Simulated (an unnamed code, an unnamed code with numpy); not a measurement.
# KF: photoexcited carriers and the lattice, part 2 of 2

Aim: how do the phonons, stress and gap of KF respond when electrons are lifted over the gap? The cell was relaxed beforehand at this level; its volume lies 15.3 % under that of the starting entry.

unnamed code; DFT LDA, scalar-relativistic, plane waves, PAW.

So far, highest frequency (cm⁻¹): step 4 (phonons, excited electrons 0 e/cell) 336. Also gap on the ground-state mesh (eV): step 2 (tighter thresholds) 7.22. The relaxed cell has a = 3.083 Å (conventional setting).

## (5) Self-consistent run, excited carriers

File input.yaml:

```yaml
crystal:
  lattice:
    - [3.0832387666, 0.0, 0.0]
    - [0.0, 3.0832387666, 0.0]
    - [0.0, 0.0, 3.0832387666]
  atoms:
    - { symbol: K, position: [0.0, 0.0, 0.0] }
    - { symbol: F, position: [0.5, 0.5, 0.5] }
kpoints:
  mp_grid: { grid: [12, 12, 12] }
hamiltonian:
  xc: lda
scf:
  occupations: { method: fermi_dirac, width: 0.05, conduction_electrons: 0.04 }
  n_extra_bands: 8
output:
  forces: true
  stress: true
  eigenvalues: true
  populations: true
```

On the command line:

```sh
> dft run input.yaml --threads 4 --pin off --max-ram 8192MiB --backend cpu --events-out ev --progress --plain --runs-dir out
```

Numbers of over 12 decimals in the logs are rounded to 6 here.

Output:

```text
[...]
Crystal: 2 atoms, lattice volume = 29.310 Å³
Basis set: ecut = 420 eV, 587 PW (Γ)
Bands: 17, of which v1, the nominal top of the filled ones, is band 8 counted from 1 (7 counted from 0)
Symmetry: 48 space group operations
[...]
k-points: 84 of 1728
[...]
k-point 2: bands = [... 4 lower, -5.4559, 3.0807, 3.4628, 3.4628, 11.6396, 12.1625, 12.7399, 17.9027, ... 5 higher]
  k-point 83: bands = [... 4 lower, -6.3760, 2.1145, 2.1145, 2.1145, 14.7131, 14.7131, 14.7131, 20.2979, ... 5 higher]
--- Löwdin populations: 2 sites ---
  site symbol       q [e]
     0      K      8.1670
     1      F      7.7379
  spilling = 0.005942 (of n_electrons = 16.000000)
[key lines of the parts left out:]
SCF converged after 8 iterations
Free energy (F): -2292.370030 eV
Fermi energy:    7.640694 (holes 3.579970, electrons 11.701418) eV
P = ⅓ Tr σ = 1.9950 GPa (19.950 kbar)
```

Wall time 0.65 s (4 threads of Intel Xeon Platinum 8488C (Sapphire Rapids), shared host); peak memory 0.31 GiB; 2 s of CPU time.

## (6) Phonons, excited electrons 0.04 e/cell

input.yaml, the sections that differ from step 5:

```yaml
output:
  eigenvalues: true
phonons:
  method: fd
  supercell: [2, 2, 2]
  temperatures: { t_max: 1000, t_step: 50 }
  qpath:
    path:
      - [[0.0, 0.0, 0.0], [0.0, 0.5, 0.0], [0.5, 0.5, 0.0], [0.0, 0.0, 0.0], [0.5, 0.5, 0.5], [0.0, 0.5, 0.0]]
      - [[0.5, 0.5, 0.5], [0.5, 0.5, 0.0]]
    npoints: 10
# crystal, kpoints, hamiltonian, scf: as in step 5
```

Output:

```text
[...]
Crystal: 2 atoms, lattice volume = 29.310 Å³
Basis set: ecut = 420 eV, 587 PW (Γ)
Bands: 17, of which v1, the nominal top of the filled ones, is band 8 counted from 1 (7 counted from 0)
Symmetry: 48 space group operations
k-points: 84 of 1728
[...]
SCF iter   1: F=—  HF=-2295.933808 eV  |F-HF|=—  |Δ(HF+E_count)|=         —  Δρ=2.37e-1  dr2=1.41e1  ethr=3.10e-3  ⟨swp⟩=6.7  Hψ=9070  notcnv=0  defer=22
[...]
k-point 19: bands = [... 4 lower, -22.2180, -22.2180, -22.2180, -22.2180, -15.1046, -15.1046, -15.1046, -15.1046, ... 124 higher]
[...]
ASR residual: 3.900e-4 → 0.000e0 eV/Å²; symmetrization residual: 4.841e-5 eV/Å²
  largest component of a force at the reference: 1.9e-22 eV/Å
  ASR residual per site (eV/Å²): 4.98e-5 3.90e-4
  Γ frequencies (cm⁻¹): 0.00 0.00 0.00 179.69 179.69 179.69
[...]
[key lines of the parts left out:]
SCF converged after 2 iterations
Free energy (F): -18338.960247 eV
Fermi energy:    7.640649 (holes 3.579889, electrons 11.701409) eV
```

Wall time 29 s (4 threads); peak memory 1.9 GiB; 1.9 min of CPU time.

No LO-TO term. Phonon branches along the path, in cm⁻¹:

| point | branch 1 | branch 2 | branch 3 | branch 4 | branch 5 | branch 6 |
| --- | --- | --- | --- | --- | --- | --- |
| Γ | 0 | 0 | 0 | 180 | 180 | 180 |
| X | 85 | 85 | 150 | 150 | 205 | 258 |
| M | 67 | 140 | 180 | 180 | 221 | 221 |
| Γ | 0 | 0 | 0 | 180 | 180 | 180 |
| R | 170 | 170 | 170 | 209 | 209 | 209 |
| X | 85 | 85 | 150 | 150 | 205 | 258 |
| jump to R | 170 | 170 | 170 | 209 | 209 | 209 |
| M | 67 | 140 | 180 | 180 | 221 | 221 |

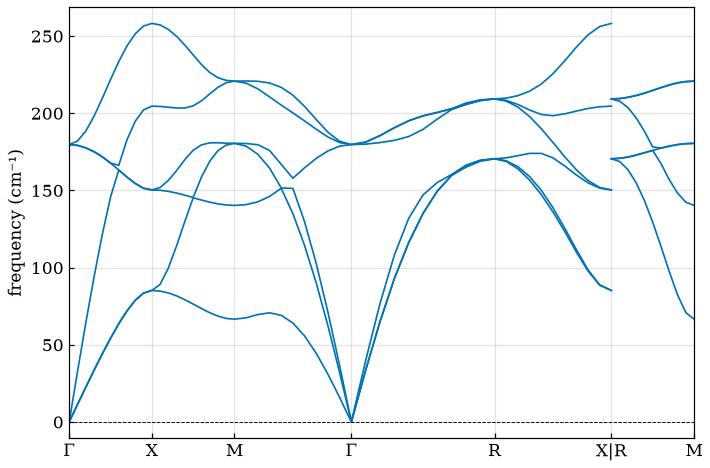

Phonon branches along the path.

Between step 4 and this run (excited electrons 0.04 e/cell) the value for the highest frequency moves from 336 cm⁻¹ to 258 cm⁻¹ (-23 %).

## (7) Self-consistent run, excited carriers

input.yaml, the sections that differ from step 6:

```yaml
scf:
  occupations: { method: fermi_dirac, width: 0.05, conduction_electrons: 0.12 }
  n_extra_bands: 8
output:
  forces: true
  stress: true
  eigenvalues: true
  populations: true
# crystal, kpoints, hamiltonian: as in step 6
# phonons: removed
```

Output:

```text
[...]
Crystal: 2 atoms, lattice volume = 29.310 Å³
Basis set: ecut = 420 eV, 587 PW (Γ)
Bands: 17, of which v1, the nominal top of the filled ones, is band 8 counted from 1 (7 counted from 0)
Symmetry: 48 space group operations
[...]
k-points: 84 of 1728
[...]
k-point 2: bands = [... 4 lower, -5.3599, 2.8307, 3.1977, 3.1977, 11.5972, 12.2000, 12.7692, 17.9664, ... 5 higher]
  k-point 83: bands = [... 4 lower, -6.2831, 1.8858, 1.8858, 1.8858, 14.6804, 14.6804, 14.6804, 20.3962, ... 5 higher]
--- Löwdin populations: 2 sites ---
  site symbol       q [e]
     0      K      8.2063
     1      F      7.6846
  spilling = 0.006822 (of n_electrons = 16.000000)
[key lines of the parts left out:]
SCF converged after 8 iterations
Free energy (F): -2291.688602 eV
Fermi energy:    7.695449 (holes 3.252133, electrons 12.138765) eV
P = ⅓ Tr σ = 5.0621 GPa (50.621 kbar)
```

The job ended after 0.64 s (4 threads; peak memory 0.34 GiB).

## (8) Phonons, excited electrons 0.12 e/cell

input.yaml, the sections that differ from step 7:

```yaml
output:
  eigenvalues: true
phonons:
  method: fd
  supercell: [2, 2, 2]
  temperatures: { t_max: 1000, t_step: 50 }
  qpath:
    path:
      - [[0.0, 0.0, 0.0], [0.0, 0.5, 0.0], [0.5, 0.5, 0.0], [0.0, 0.0, 0.0], [0.5, 0.5, 0.5], [0.0, 0.5, 0.0]]
      - [[0.5, 0.5, 0.5], [0.5, 0.5, 0.0]]
    npoints: 10
# crystal, kpoints, hamiltonian, scf: as in step 7
```

Output:

```text
[...]
Crystal: 2 atoms, lattice volume = 29.310 Å³
Basis set: ecut = 420 eV, 587 PW (Γ)
Bands: 17, of which v1, the nominal top of the filled ones, is band 8 counted from 1 (7 counted from 0)
Symmetry: 48 space group operations
k-points: 84 of 1728
[...]
SCF iter   1: F=—  HF=-2295.646968 eV  |F-HF|=—  |Δ(HF+E_count)|=         —  Δρ=2.46e-1  dr2=1.56e1  ethr=3.10e-3  ⟨swp⟩=6.7  Hψ=9070  notcnv=0  defer=22
[...]
k-point 19: bands = [... 4 lower, -22.1138, -22.1138, -22.1138, -22.1138, -15.3851, -15.3851, -15.3851, -15.3851, ... 124 higher]
[...]
ASR residual: 1.666e-4 → 0.000e0 eV/Å²; symmetrization residual: 1.035e-4 eV/Å²
  largest component of a force at the reference: 1.2e-22 eV/Å
  ASR residual per site (eV/Å²): 1.67e-4 1.40e-4
  Γ frequencies (cm⁻¹): 0.00 0.00 0.00 183.54 183.54 183.54
[...]
[key lines of the parts left out:]
SCF converged after 2 iterations
Free energy (F): -18333.508817 eV
Fermi energy:    7.695407 (holes 3.252042, electrons 12.138773) eV
```

Elapsed: 39 s, on 4 threads; peak memory 1.9 GiB.

## (9) Self-consistent run, excited carriers

input.yaml, the sections that differ from step 8:

```yaml
scf:
  occupations: { method: fermi_dirac, width: 0.05, conduction_electrons: 0.3 }
  n_extra_bands: 8
output:
  forces: true
  stress: true
  eigenvalues: true
  populations: true
# crystal, kpoints, hamiltonian: as in step 8
# phonons: removed
```

Output:

```text
[...]
Crystal: 2 atoms, lattice volume = 29.310 Å³
Basis set: ecut = 420 eV, 587 PW (Γ)
Bands: 17, of which v1, the nominal top of the filled ones, is band 8 counted from 1 (7 counted from 0)
Symmetry: 48 space group operations
[...]
k-points: 84 of 1728
[...]
k-point 2: bands = [... 4 lower, -5.1112, 2.2201, 2.5530, 2.5530, 11.5103, 12.3059, 12.8552, 18.1351, ... 5 higher]
  k-point 83: bands = [... 4 lower, -6.0402, 1.3230, 1.3230, 1.3230, 14.6163, 14.6163, 14.6163, 20.4295, ... 5 higher]
--- Löwdin populations: 2 sites ---
  site symbol       q [e]
     0      K      8.2619
     1      F      7.5535
  spilling = 0.011539 (of n_electrons = 16.000000)
[key lines of the parts left out:]
SCF converged after 8 iterations
Free energy (F): -2289.984558 eV
Fermi energy:    7.537176 (holes 2.547688, electrons 12.526663) eV
P = ⅓ Tr σ = 10.2194 GPa (102.194 kbar)
```

It took 0.64 s on 4 threads; peak memory 0.34 GiB; 2 s of CPU time.

## (10) Phonons, excited electrons 0.3 e/cell

input.yaml, the sections that differ from step 9:

```yaml
output:
  eigenvalues: true
phonons:
  method: fd
  supercell: [2, 2, 2]
  temperatures: { t_max: 1000, t_step: 50 }
  qpath:
    path:
      - [[0.0, 0.0, 0.0], [0.0, 0.5, 0.0], [0.5, 0.5, 0.0], [0.0, 0.0, 0.0], [0.5, 0.5, 0.5], [0.0, 0.5, 0.0]]
      - [[0.5, 0.5, 0.5], [0.5, 0.5, 0.0]]
    npoints: 10
# crystal, kpoints, hamiltonian, scf: as in step 9
```

Output:

```text
[...]
Crystal: 2 atoms, lattice volume = 29.310 Å³
Basis set: ecut = 420 eV, 587 PW (Γ)
Bands: 17, of which v1, the nominal top of the filled ones, is band 8 counted from 1 (7 counted from 0)
Symmetry: 48 space group operations
k-points: 84 of 1728
[...]
SCF iter   1: F=—  HF=-2294.929327 eV  |F-HF|=—  |Δ(HF+E_count)|=         —  Δρ=2.67e-1  dr2=1.91e1  ethr=3.10e-3  ⟨swp⟩=6.7  Hψ=9070  notcnv=0  defer=22
[...]
Γ frequencies (cm⁻¹): 0.00 0.00 0.00 196.47 196.47 196.47
[...]
zero-point energy: 0.043633 eV/cell   skipped modes (ω ≤ 0): 191, of them read as no rigid motion or as one in doubt: 188 (6.150e-1 modes/cell left out, lowest -175.33 cm⁻¹)   left out of the sums: 1.03e-1 of the cell's modes: C_V's classical limit lies that fraction below 3 k_B per atom; for a crystal, a wire or a layer, F and S can be off by more, and a phonons.interpolated_qmesh denser along its periods is the remedy for the sampling
[key lines of the parts left out:]
SCF converged after 2 iterations
Free energy (F): -18319.876470 eV
Fermi energy:    7.537116 (holes 2.547567, electrons 12.526665) eV
```

Elapsed: 45 s, on 4 threads; peak memory 1.9 GiB; 2.9 min of CPU time.

No LO-TO term. The phonon branches at the labelled points (cm⁻¹):

| point | branch 1 | branch 2 | branch 3 | branch 4 | branch 5 | branch 6 |
| --- | --- | --- | --- | --- | --- | --- |
| Γ | 0 | 0 | 0 | 196 | 196 | 196 |
| X | -175 | 102 | 102 | 136 | 136 | 170 |
| M | 103 | 120 | 120 | 166 | 195 | 195 |
| Γ | 0 | 0 | 0 | 196 | 196 | 196 |
| R | -86 | -86 | -86 | 178 | 178 | 178 |
| X | -175 | 102 | 102 | 136 | 136 | 170 |
| jump to R | -86 | -86 | -86 | 178 | 178 | 178 |
| M | 103 | 120 | 120 | 166 | 195 | 195 |

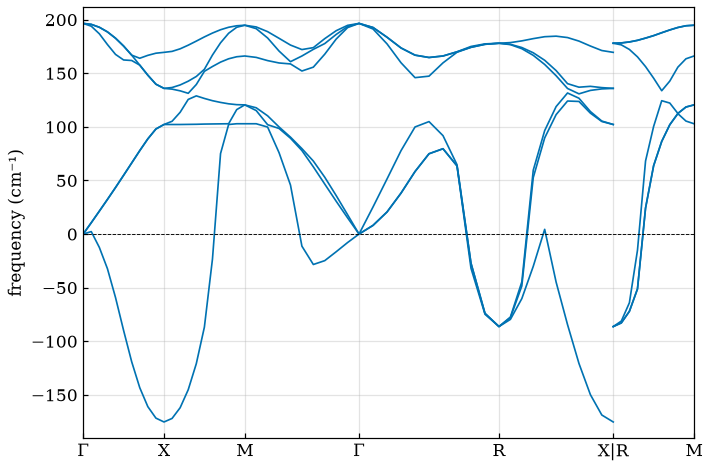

Phonon branches along the path.

For the highest frequency, step 4 gave 336 cm⁻¹; this run, with excited electrons 0.3 e/cell, gives 196 cm⁻¹ (-42 %).

## (11) The series

This step: DFT LDA, scalar-relativistic, plane waves, PAW (unnamed code with numpy post-processing).

At the cell of the ground state; adiabatic phonons, no LO-TO term. Series, by row:

| x electrons a cell held in the conduction bands (e/cell) | carriers (cm^-3) | pressure change (GPa) | gap between the band sets (eV) | Fermi level - valence top (eV) | largest force component (eV/Å) | highest Γ mode (cm⁻¹) | lowest optical Γ mode (cm⁻¹) | lowest mode off Γ (cm⁻¹) |
| --- | --- | --- | --- | --- | --- | --- | --- | --- |
| 0 | 0 | 0 | 7.223 | - | 0 | 180.9 | 180.9 | 68 |
| 0.04 | 1.36e21 | 1.995 | 7.33 | - | 0 | 179.7 | 179.7 | 66.6 |
| 0.12 | 4.09e21 | 5.062 | 7.562 | - | 0 | 183.5 | 183.5 | 75.2 |
| 0.3 | 1.02e22 | 10.22 | 8.138 | - | 0 | 196.5 | 196.5 | -175.3 |

The frequency by x electrons a cell held in the conduction bands:

| x electrons a cell held in the conduction bands (e/cell) | highest Γ mode (cm⁻¹) | lowest optical Γ mode (cm⁻¹) | lowest mode off Γ (cm⁻¹) |
| --- | --- | --- | --- |
| 0.000 | 181 | 181 | 68 |
| 0.040 | 180 | 180 | 66.6 |
| 0.120 | 184 | 184 | 75.2 |
| 0.300 | 196 | 196 | -175 |

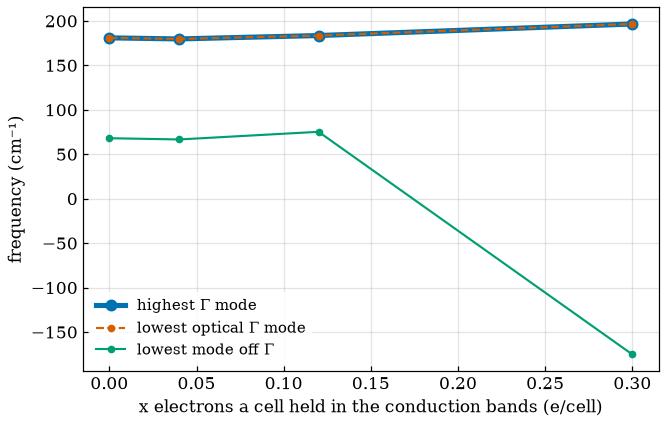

Frequency, plotted against x electrons a cell held in the conduction bands.

## (12) Summary of results

| Property | Result |
| --- | --- |
| x electrons a cell held in the conduction bands (e/cell), first and last | 0 and 0.3 |
| carriers (cm^-3), first and last | 0 and 1.02e22 |
| pressure change (GPa), first and last | 0 and 10.22 |
| gap between the band sets (eV), first and last | 7.223 and 8.138 |
| highest Γ mode (cm⁻¹), first and last | 180.9 and 196.5 |
| lowest optical Γ mode (cm⁻¹), first and last | 180.9 and 196.5 |
| lowest mode off Γ (cm⁻¹), first and last | 68 and -175.3 |

**Reading.** With 0.3 excited electrons a cell the highest zone-centre frequency rises by 8.6 %. The highest zone-centre frequency goes from 181 to 196 cm⁻¹ at the last point. The lowest frequency off the zone centre on the q-mesh goes from 68 to -175 cm⁻¹ at the last point, and the lattice turns unstable. At the last point the carriers raise the mean pressure on the clamped cell by 10.2 GPa. Frequencies are ranked by size, not followed by pattern, so where modes cross a single mode can soften far more than these figures show. The ions stay at their ground-state places. The gap column is the Kohn–Sham value and leaves out the change in screened exchange among the carriers. Electrons and holes keep separate Fermi levels, as after a light pulse and before recombination.

[Launcher and loader lines and one remark on files are left out of these logs.]

[Logs are printed without paths, hosts, clocks, repeated set-up lines and the standing remarks that a program may print on its own settings, such as how far it seeks lower states.]

[Hosts, paths, dates, database ids (printed as entryN), source tags and the programs' standing remarks are cut or masked in the printed files.]
